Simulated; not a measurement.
# Ge vacancy in CsGeCl₃: how the atoms around it move

A Ge vacancy in CsGeCl₃, a crystal with space group R3m: charge state −1, in a supercell of 39 atoms whose total spin moment was set to 1 μB. The atoms were relaxed with PBEsol.

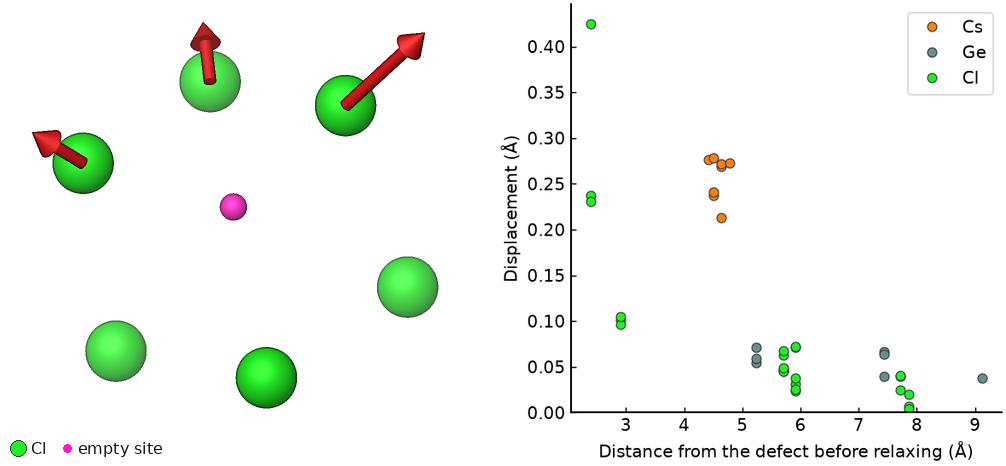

Left: the surroundings of the defect before relaxing, with arrows 4 times as long as the displacements. Right: how far each atom moves.

The nearest neighbours of the empty site are three Cl. Their distance from it grows from 2.39 to 2.68 Å on average. They don't all do so alike: afterwards they lie between 2.62 and 2.81 Å away. Two Cl from farther out come as near as that, 2.81–2.82 Å away. The largest displacement is 0.42 Å; beyond 5.3 Å, half the shortest distance between a defect and its periodic image, no atom moves by more than 0.08 Å.

Cost of the run (relaxation of atoms, PBEsol, spin-polarised, Cs8Ge7Cl24, 39 atoms, charge -1, k-mesh 1×1×1, cutoff 420 eV): 6.9 min of wall time on 4 threads of Arm Neoverse V2, shared host.
